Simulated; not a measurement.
# InAs (F-43m) under biaxial strain in the (001) plane

Aim: how do the optical modes of InAs (F-43m) shift and split under this strain?

Method: DFT LDA, scalar-relativistic, plane waves, PAW; PAW set soft_1.

The database entry behind the starting cell differs from later determinations by our own check (about 0.4 % short), so it need not match the best structure at ambient conditions.

## Step 1: The structure

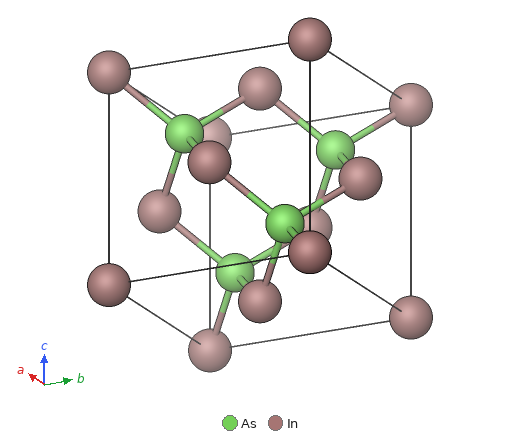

The starting structure, seen from a free direction (arsenic green, indium brown). This picture shows the conventional cell, with its axes. Bonds to atoms that aren't drawn are left out. Some periodic images of atoms are drawn too.

## Step 2: Bringing the structure to rest

Harmonic phonons are second derivatives at a point where the forces vanish, and they are wanted at zero stress, so atoms and cell are relaxed first.

Contents of input.yaml:

```yaml
crystal:
  lattice:
    - [0.0, 3.018, 3.018]
    - [3.018, 0.0, 3.018]
    - [3.018, 3.018, 0.0]
  atoms:
    - { symbol: As, position: [0.75, 0.75, 0.75] }
    - { symbol: In, position: [0.0, 0.0, 0.0] }
kpoints:
  mp_grid: { grid: [12, 12, 12] }
hamiltonian:
  xc: lda
  pseudopotentials: { kind: paw, paw: { folder: soft_1 }, xc_functional: pbe }
scf:
  occupations: { method: gaussian, width: 0.1 }
output:
  forces: true
  stress: true
  eigenvalues: true
  write_density: true
  write_potential: true
  elf: true
  volumetric_format: npy
relax:
  adjacent_minimum: "off"
  f_tol: 0.005
  max_steps: 80
  cell: { stress_tol: 0.05 }
```

Started as:

```bash
dft run input.yaml --threads 4 --pin off --max-ram 10240MiB --backend cpu --events-out ev --progress --plain --runs-dir out
```

Numbers of over 12 decimals in the logs are rounded to 6 here.

Log:

```text
Engine: dft, aarch64-unknown-linux-gnu
Pseudopotentials: kind: paw
Pseudopotential: As, paw, valence charge 15, recommended cutoff 420 eV (normal), soft_1/As.paw
Pseudopotential: In, paw, valence charge 13, recommended cutoff 420 eV (normal), soft_1/In.paw
Functional definition: SPW92
  exchange = slater_x
  correlation = pw_c
Crystal: 2 atoms, lattice volume = 54.978 Å³
Basis set: ecut = 420 eV, 1067 PW (Γ)
Bands: 18, of which v1, the nominal top of the filled ones, is band 14 counted from 1 (13 counted from 0)
Symmetry: 24 space group operations
Space group: F-43m (ITA 216), of the structure as read, at distance tolerance 3.8e-5 Å
k-points: 72 of 1728 (time reversal used)
Non-local potential: As, projectors of the file, l = 0: 2, l = 1: 2, l = 2: 3, l = 3: 1
Non-local potential: In, projectors of the file, l = 0: 2, l = 1: 2, l = 2: 2, l = 3: 1
PAW form: soft (Blöchl's): semilocal exchange-correlation on the pseudo side does not see the compensation charge
PAW frozen core: As, regenerated for the run's functional, and the local potential with it (the file was generated under x = pbe(κ = 0.804, μ = 0.219515), c = pbe(β = 0.066725))
PAW frozen core: In, regenerated for the run's functional, and the local potential with it (the file was generated under x = pbe(κ = 0.804, μ = 0.219515), c = pbe(β = 0.066725))
PAW one-centre angular grid: As, 590 points (default); XC on 64 Gauss nodes
PAW one-centre angular grid: In, 590 points (default); XC on 64 Gauss nodes
Initial density: superposition of atomic densities (chi_scale 0.1, normalization cell, long waves kept (reshape's long-wave potential 0.00 eV rms))
Initial wavefunctions: pseudopotential atomic-orbital guess
Functional: x = slater, c = lda
SCF iter   1: F=—  HF=-10231.428510 eV  |F-HF|=—  |Δ(HF+E_count)|=         —  Δρ=2.79e-2  dr2=3.80e-1  ethr=3.10e-3  ⟨swp⟩=6.0  Hψ=6483  notcnv=0
preconditioner: auto → none  [insulator: Δε(μ)=0.799 eV  Ē_g=14.686 eV  σ=0.100 eV  W_gap=0.80  n_scr=14 (ndim 8)  ℏωp=21.2 eV  f_vac=0.007  D(μ)=0.03/eV (n_scr^D=0)  ε∞_Penn≈3.1]
SCF iter   2: F=—  HF=-10231.320164 eV  |F-HF|=—  |Δ(HF+E_count)|=   1.08e-1  Δρ=1.24e-2  dr2=6.29e-2  ethr=1.36e-3  ⟨swp⟩=2.0  Hψ=2159  notcnv=0
SCF iter   3: F=—  HF=-10231.305442 eV  |F-HF|=—  |Δ(HF+E_count)|=   1.47e-2  Δρ=2.51e-3  dr2=7.75e-3  ethr=2.25e-4  ⟨swp⟩=2.6  Hψ=2371  notcnv=0
SCF iter   4: F=—  HF=-10231.302143 eV  |F-HF|=—  |Δ(HF+E_count)|=   3.30e-3  Δρ=6.61e-4  dr2=1.15e-4  ethr=2.77e-5  ⟨swp⟩=2.0  Hψ=2305  notcnv=0
SCF iter   5: F=—  HF=-10231.302167 eV  |F-HF|=—  |Δ(HF+E_count)|=   2.41e-5  Δρ=1.75e-4  dr2=5.70e-6  ethr=4.10e-7  ⟨swp⟩=3.0  Hψ=2305  notcnv=0
SCF iter   6: F=—  HF=-10231.302173 eV  |F-HF|=—  |Δ(HF+E_count)|=   6.16e-6  Δρ=1.24e-5  dr2=3.42e-8  ethr=3.57e-10  ⟨swp⟩=8.3  Hψ=9766  notcnv=0
SCF iter   7: F=-10231.302173 eV  HF=-10231.302173 eV  |F-HF|=1.56e-8  |Δ(HF+E_count)|=   1.80e-8  Δρ=4.62e-6  dr2=1.05e-8  ethr=1.22e-10  ⟨swp⟩=8.1  Hψ=8270  notcnv=0
SCF 1 converged in 7 iterations: F = -10231.302173 eV  dr2 = 1.05e-8
  greatest PAW one-centre occupation: 0.999 electrons in one spin orbital (limit 2), on the As atom at site 0 (counted from 0), in its partial waves of l = 2
relax step   1: F+E_penalty+E_count = -10231.30217341 eV  Δ(F+E_penalty+E_count) = +0.000e0 eV  max|allowed force component| = 1.070e-16 eV/Å  Δτ_max = 0.0000 Å  P = -0.302 GPa  Ω = 54.978 Å³  (7 SCF iters, dr2 threshold 1.00e-7 eV, accepted)
Crystal: 2 atoms, lattice volume = 54.604 Å³
Initial density: handed on by an earlier stage of this run
Initial wavefunctions: those handed on with the density
iter 1 solved again at ethr=2.23e-7 eV; its pass at ethr=3.10e-3 eV (dr2=6.26e-5 eV) is discarded
SCF iter   1: F=—  HF=-10231.302474 eV  |F-HF|=—  |Δ(HF+E_count)|=         —  Δρ=2.57e-4  dr2=5.31e-5  ethr=2.23e-7  ⟨swp⟩=2.0  Hψ=7413  notcnv=0
preconditioner: auto → none  [insulator: Δε(μ)=0.728 eV  Ē_g=14.678 eV  σ=0.100 eV  W_gap=0.79  n_scr=14 (ndim 8)  ℏωp=21.3 eV  f_vac=0.084  D(μ)=0.03/eV (n_scr^D=0)  ε∞_Penn≈3.1]
SCF iter   2: F=—  HF=-10231.302460 eV  |F-HF|=—  |Δ(HF+E_count)|=   1.37e-5  Δρ=1.08e-4  dr2=5.90e-6  ethr=1.90e-7  ⟨swp⟩=2.0  Hψ=1557  notcnv=0
SCF iter   3: F=—  HF=-10231.302459 eV  |F-HF|=—  |Δ(HF+E_count)|=   9.73e-7  Δρ=3.81e-5  dr2=8.66e-7  ethr=2.11e-8  ⟨swp⟩=2.0  Hψ=2304  notcnv=0
SCF iter   4: F=-10231.302459 eV  HF=-10231.302459 eV  |F-HF|=4.45e-9  |Δ(HF+E_count)|=   1.27e-7  Δρ=8.15e-6  dr2=1.82e-8  ethr=7.14e-10  ⟨swp⟩=9.9  Hψ=9542  notcnv=0
SCF 2 converged in 4 iterations: F = -10231.302459 eV  dr2 = 1.82e-8
  Residual-converged pass: ⟨swp⟩=1.0  Hψ=1585  notcnv=0  max |occ|·‖R‖ = 7.1e-9 eV (tolerance 1.0e-8 eV)  dr2=1.82e-8  dr2_onsite=7.95e-9  max |Δocc| = 6.4e-11
relax step   2: F+E_penalty+E_count = -10231.30245919 eV  Δ(F+E_penalty+E_count) = -2.858e-4 eV  max|allowed force component| = 3.267e-17 eV/Å  Δτ_max = 0.0000 Å  P = +0.106 GPa  Ω = 54.604 Å³  energy of the carried Pulay correction = +5.320e-5 eV  (4 SCF iters, dr2 threshold 2.00e-7 eV, accepted)
Crystal: 2 atoms, lattice volume = 54.700 Å³
iter 1 solved again at ethr=1.44e-8 eV; its pass at ethr=3.10e-3 eV (dr2=4.04e-6 eV) is discarded
SCF iter   1: F=—  HF=-10231.302478 eV  |F-HF|=—  |Δ(HF+E_count)|=         —  Δρ=6.51e-5  dr2=3.55e-6  ethr=1.44e-8  ⟨swp⟩=2.0  Hψ=7317  notcnv=0
preconditioner: auto → none  [insulator: Δε(μ)=0.722 eV  Ē_g=14.671 eV  σ=0.100 eV  W_gap=0.79  n_scr=14 (ndim 8)  ℏωp=21.3 eV  f_vac=0.086  D(μ)=0.03/eV (n_scr^D=0)  ε∞_Penn≈3.1]
SCF iter   2: F=—  HF=-10231.302477 eV  |F-HF|=—  |Δ(HF+E_count)|=   1.01e-6  Δρ=2.62e-5  dr2=3.67e-7  ethr=1.27e-8  ⟨swp⟩=2.0  Hψ=1562  notcnv=0
SCF iter   3: F=—  HF=-10231.302477 eV  |F-HF|=—  |Δ(HF+E_count)|=   8.68e-8  Δρ=9.71e-6  dr2=5.42e-8  ethr=1.31e-9  ⟨swp⟩=2.0  Hψ=2299  notcnv=0
SCF iter   4: F=-10231.302477 eV  HF=-10231.302477 eV  |F-HF|=1.13e-10  |Δ(HF+E_count)|=   1.00e-8  Δρ=1.82e-6  dr2=9.61e-10  ethr=9.99e-11  ⟨swp⟩=7.8  Hψ=6912  notcnv=0
SCF 3 converged in 4 iterations: F = -10231.302477 eV  dr2 = 9.61e-10
relax step   3: F+E_penalty+E_count = -10231.30247685 eV  Δ(F+E_penalty+E_count) = -1.766e-5 eV  max|allowed force component| = 2.880e-17 eV/Å  Δτ_max = 0.0000 Å  P = -0.001 GPa  Ω = 54.700 Å³  energy of the carried Pulay correction = +3.944e-5 eV  (4 SCF iters, dr2 threshold 2.80e-8 eV, accepted)
Initial wavefunctions: pseudopotential atomic-orbital guess (no wavefunctions were taken with the density)
iter 1 solved again at ethr=6.82e-8 eV; its pass at ethr=3.10e-3 eV (dr2=1.91e-5 eV) is discarded
SCF iter   1: F=—  HF=-10231.302437 eV  |F-HF|=—  |Δ(HF+E_count)|=         —  Δρ=5.01e-6  dr2=2.59e-9  ethr=6.82e-8  ⟨swp⟩=3.0  Hψ=10007  notcnv=0
eigensolver tolerance schedule: the retry pair's looser diagonalisation over-reported the residual by 7385.35 of it (diagonalisation noise at 0.19 of the residual, at the tolerance the schedule requests for it); recorded, not acted on — ethr = c·dr2/N_el stays at c = 1.0e-1
SCF iter   2: F=—  HF=-10231.302436 eV  |F-HF|=—  |Δ(HF+E_count)|=   8.90e-7  Δρ=2.61e-6  dr2=9.36e-10  ethr=9.24e-12  ⟨swp⟩=3.0  Hψ=2688  notcnv=0
SCF iter   3: F=—  HF=-10231.302436 eV  |F-HF|=—  |Δ(HF+E_count)|=  6.00e-10  Δρ=5.70e-7  dr2=1.37e-10  ethr=3.34e-12  ⟨swp⟩=2.9  Hψ=1913  notcnv=0
SCF iter   4: F=-10231.302436 eV  HF=-10231.302436 eV  |F-HF|=3.64e-12  |Δ(HF+E_count)|=  3.64e-11  Δρ=1.51e-7  dr2=7.64e-12  ethr=1.00e-12  ⟨swp⟩=4.0  Hψ=5956  notcnv=0
SCF 4 converged in 4 iterations: F = -10231.302436 eV  dr2 = 7.64e-12
relax step   4: F+E_penalty+E_count = -10231.30243580 eV  Δ(F+E_penalty+E_count) = +4.105e-5 eV  max|allowed force component| = 2.389e-17 eV/Å  Δτ_max = 0.0000 Å  P = -0.002 GPa  Ω = 54.700 Å³  stress off target by 1.52e-3 GPa  SCF on the basis re-selected at this cell (its energy is not comparable with the rows above)  (4 SCF iters)
basis re-selected at this cell: Δ(F+E_penalty+E_count) = +4.105e-5 eV, ΔP = -0.000 GPa vs the last step (what re-selecting the basis moved, of the pressure what is left beyond the Pulay correction that the steps carried, after the strain that the cell walked since its last selection, with what the two solves' SCF thresholds leave and, on support functions, any second-order correction that the steps lacked; it is no m [...]
SCF converged after 4 iterations
Free energy (F): -10231.302436 eV
Harris-Foulkes:  -10231.302436 eV  (|F-HF|=3.64e-12)
Internal energy: -10231.302286 eV  (E = F + TS)
E sigma→0 (E₀):  -10231.302361 eV
Entropy (-TS):   -0.000149 eV (-0.075 meV/atom)
Fermi energy:    7.556940 eV
--- Per-component energies (eV) ---
  E_band       = -323.908764
  E_kinetic    = 318.612271
  E_local      = -3471.973669  (includes V_loc(G=0)·N_el)
  E_nonlocal   = -59.464318
  E_hartree    = 1725.487374
  E_xc         = -212.397231
  E_vxc        = -164.759371  (∫ρ·V_xc dr)
  E_paw        = -6001.858080  (= ΣΔE_a)
  E_vpaw       = -397.298490  (= ΣTr[D̂ρ^β])
  E_aug_tail   = 0.000082  (compensation charges beyond the density's cutoff)
  E_ewald      = -2532.068479
  E_core_change = 2.359764  (= ΣΔE_core)
  E_smearing   = -0.000149  (= −TS)
  E_closure    = -0.000000  (closes the sum)
  Σ components = -10231.302436   (vs F -10231.302436, Δ=0.00e0)
--- Forces (eV/Å), atoms counted from 1 ---
  atom   1  As    -0.00000000     0.00000000    -0.00000000
  atom   2  In    -0.00000000    -0.00000000     0.00000000
  max |Σ_I F_I| component: 4.68e-17 eV/Å
--- Stress (GPa, compression-positive) ---
       -0.001516      -0.000000      -0.000000
       -0.000000      -0.001516       0.000000
       -0.000000      -0.000000      -0.001516
  P = ⅓ Tr σ = -0.0015 GPa (-0.015 kbar)
--- Band table (eV; the first three rows and the last of 72) ---
  k-point 0: bands = [... 10 lower, -4.5071, 7.1124, 7.4992, 7.4992, 7.4992, 11.3397, 11.3397, 11.3397]
  k-point 1: bands = [... 10 lower, -4.4324, 6.1301, 7.4048, 7.4048, 8.2213, 11.3622, 11.4776, 11.4776]
  k-point 2: bands = [... 10 lower, -4.2171, 4.8973, 7.1760, 7.1760, 8.6238, 11.7281, 11.7920, 11.7920]
  k-point 71: bands = [... 10 lower, -2.3912, 1.6729, 4.4770, 4.5506, 11.6601, 11.7171, 12.3976, 13.4863]
--- Relaxed structure (3 steps of the walk, 3 accepted, 1 SCFs on fresh bases) ---
  F+E_penalty+E_count = -10231.30243580 eV   max|allowed force component| = 2.389e-17 eV/Å   (the final SCF, on the basis selected at the relaxed cell)
  cell:  # Å, volume = 54.7002 Å³
    - [0, 3.012912, 3.012912]
    - [3.012912, 0, 3.012912]
    - [3.012912, 3.012912, 0]
  atoms:
    - { symbol: As, position: [0.750000, 0.750000, 0.750000] }
    - { symbol: In, position: [0, 0, 0] }
```

Wall time 8.9 s (4 threads of Arm Neoverse V1, shared host); peak memory 0.42 GiB.

Relaxation path:

```csv
step,energy less that of the first step (eV),largest force component (eV/Å),pressure (GPa),volume (Å³)
1,0.0000,0.0000,-0.30,54.98
2,-0.0003,0.0000,0.11,54.60
3,-0.0003,0.0000,0.00,54.70
4*,-0.0003,0.0000,0.00,54.70
```

Relaxation steps marked * repeat the geometry before them on a plane-wave basis chosen anew for their cell, so energy and pressure can jump there.

Forces are held to the 24 operations that the run works with; a distortion that breaks them can't arise in this run.

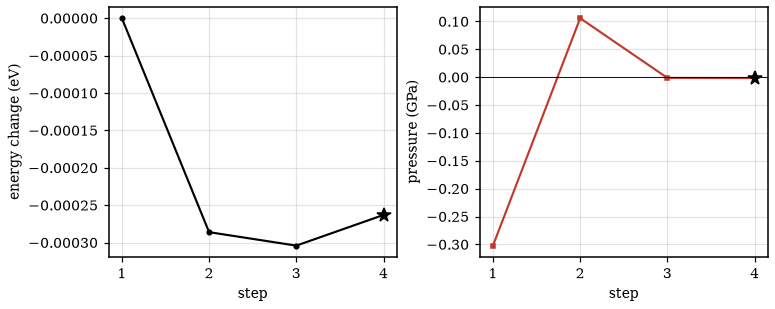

Energy and pressure along the relaxation. Stars mark steps on a basis chosen anew.

```csv
"conventional cell, symmetrised",before,after,change
a (Å),6.036,6.026,-0.2 %
b (Å),6.036,6.026,-0.2 %
c (Å),6.036,6.026,-0.2 %
volume (Å³/atom),27.49,27.35,-0.5 %
```

The relaxed structure:

```xyz
2
Lattice="0.0000 3.0129 3.0129 3.0129 0.0000 3.0129 3.0129 3.0129 0.0000" Properties=species:S:1:pos:R:3 pbc="T T T"
As    4.5194    4.5194    4.5194
In    0.0000    0.0000    0.0000
```

This step gave:

```
pressure          : -0.001516 GPa
volume per atom   : 27.35 Å³
gap on the k-mesh : 0 eV
```

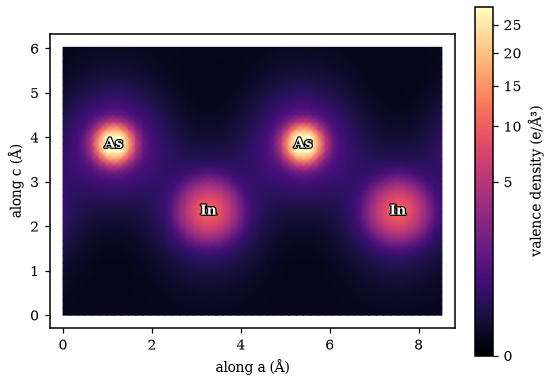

Valence density in the ac plane of a cell with a along [110], b along [-110] and c along [001] of the cube at fractional y = 0.000, with atoms of As and In within 0.2 Å of it. It is the smooth field of the valence electrons, not physical close to the nuclei. The map starts off the cell's origin, so that atoms lie inside it. The colour scale is stretched toward low values.

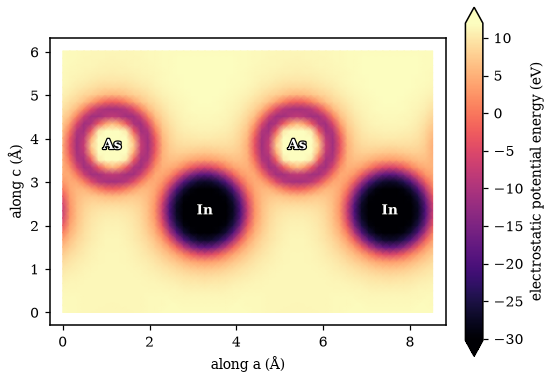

Electrostatic potential energy in the ac plane of a cell with a along [110], b along [-110] and c along [001] of the cube at fractional y = 0.000, with atoms of As and In within 0.2 Å of it. With pseudopotentials it is smooth inside the atoms' cores, unlike the true potential. The map starts off the cell's origin, so that atoms lie inside it.

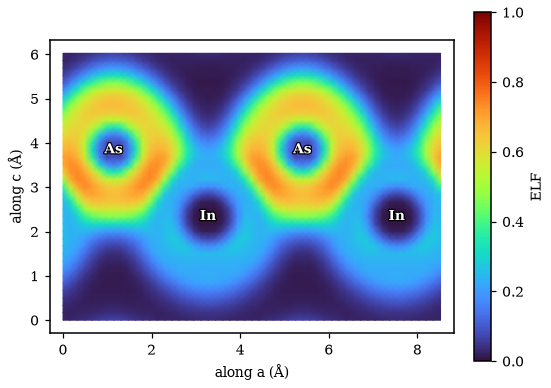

ELF in the ac plane of a cell with a along [110], b along [-110] and c along [001] of the cube at fractional y = 0.000, with atoms of As and In within 0.2 Å of it. It is the smooth field of the valence electrons, not physical close to the nuclei. The map starts off the cell's origin, so that atoms lie inside it.

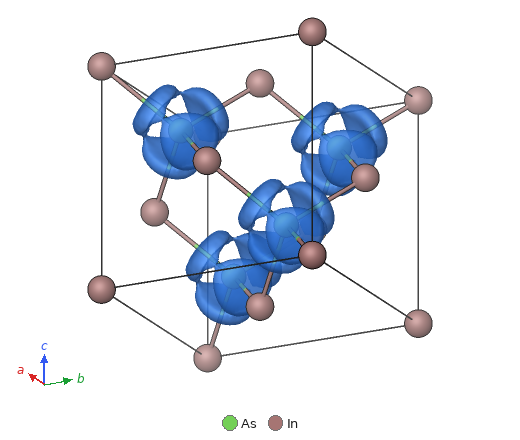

Surface of ELF = 0.66. Bonds to atoms that aren't drawn are left out.

In this step the volume went from 27.49 to 27.35 Å³/atom.

## Step 3: Tight relaxation

At this level the gap closes at Γ, and partly filled states there would soften the modes. So, after a tight relaxation on a Γ-centred mesh that is not shown, the volume is relaxed again on 12×12×12 points shifted off Γ, the mesh of all runs that follow.

Contents of input.yaml:

```yaml
crystal:
  lattice:
    - [0.0, 3.0129116593, 3.0129116593]
    - [3.0129116593, 0.0, 3.0129116593]
    - [3.0129116593, 3.0129116593, 0.0]
  atoms:
    - { symbol: As, position: [0.75, 0.75, 0.75] }
    - { symbol: In, position: [0.0, 0.0, 0.0] }
kpoints:
  mp_grid: { grid: [12, 12, 12], shift: [0.5, 0.5, 0.5] }
hamiltonian:
  xc: lda
  pseudopotentials: { kind: paw, paw: { folder: soft_1 }, xc_functional: pbe }
scf:
  occupations: { method: gaussian, width: 0.015 }
output:
  forces: true
  stress: true
  eigenvalues: true
relax:
  adjacent_minimum: "off"
  f_tol: 0.001
  max_steps: 60
  cell: { stress_tol: 0.01, fix: [shape] }
```

Log:

```text
[...]
k-point 181: bands = [... 10 lower, -2.9568, 1.6471, 5.9293, 6.4053, 8.8639, 11.9039, 12.3294, 14.4356]
--- Relaxed structure (2 steps of the walk, 2 accepted, 1 SCFs on fresh bases) ---
[...]
cell:  # Å, volume = 54.6936 Å³
    - [0, 3.012789, 3.012789]
    - [3.012789, 0, 3.012789]
    - [3.012789, 3.012789, 0]
  atoms:
    - { symbol: As, position: [0.749981, 0.749981, 0.749981] }
    - { symbol: In, position: [1.8644640038842665e-5, 1.8644640038842665e-5, 1.8644640038842665e-5] }
[key lines of the parts left out:]
SCF converged after 7 iterations
Free energy (F): -10231.302744 eV
Fermi energy:    7.657223 eV
P = ⅓ Tr σ = 0.0018 GPa (0.018 kbar)
```

The job ended after 16 s (4 threads; peak memory 0.51 GiB; 61 s of CPU time).

Little changed from the start: no atom moved by 0.005 Å and no cell edge by 0.1 %.

Numbers from this step:

- pressure: 0.001819 GPa
- gap on the k-mesh: 0.3625 eV

The largest force component left is 0.48 meV/Å and the pressure is 0.002 GPa, within the tolerances set. The cell now holds 27.35 Å³/atom.

[end of part 1 of 2]

[Logs are printed without paths, hosts, clocks, repeated set-up lines and the standing remarks that a program may print on its own settings, such as how far it seeks lower states.]

[Hosts, paths, dates, database ids (printed as entryN), source tags and the programs' standing remarks are cut or masked in the printed files.]
